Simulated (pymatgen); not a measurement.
# Al₄Cr seen with X-rays and with neutrons

Al₄Cr, monoclinic, space group Cm (No. 8); a = 5.157 Å, b = 17.413 Å, c = 5.111 Å and β = 100.4°. The two patterns below are simulations from the same structure, for Cu Kα radiation (1.5418 Å) and neutrons of 1.909 Å (without magnetic scattering). The axis Q = 4π sin θ/λ doesn’t depend on the wavelength, so lines of the same planes stand at the same place.

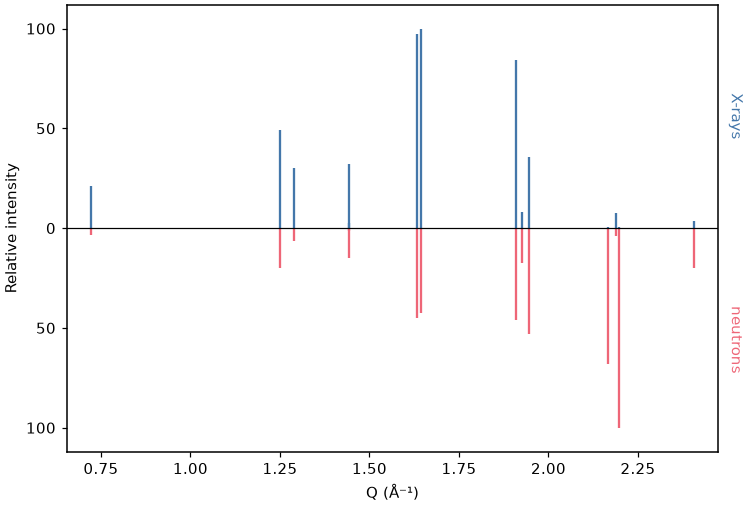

In the range that both cover, (130) (d = 3.820 Å) is the strongest line with X-rays and (131) (d = 2.861 Å) with neutrons. (131) goes from 1 % with X-rays to 100 % with neutrons. (130) goes from 100 % with X-rays to 42 % with neutrons. X-rays scatter from electrons, so Cr with 24 of them outweighs Al with 13, and the atoms' scattering falls off towards high Q. Neutrons scatter from nuclei, without such a fall-off, and with scattering lengths that have nothing to do with the number of electrons: 3.6 fm for Cr and 3.4 fm for Al. The X-ray pattern was computed with B factors of 0.5 to 0.6 Å², the neutron pattern with B factors of 1.0 to 1.4 Å². Both patterns are scaled to their strongest line in the range shown; lines under about 0.5 % are missing.

Wall times of the underlying runs (pymatgen, Al4Cr), all on 1 thread of Arm Neoverse V1, shared host:

| run | wall time |
| --- | --- |
| X-ray powder pattern | 1.7 s |
| neutron powder pattern | 1.7 s |
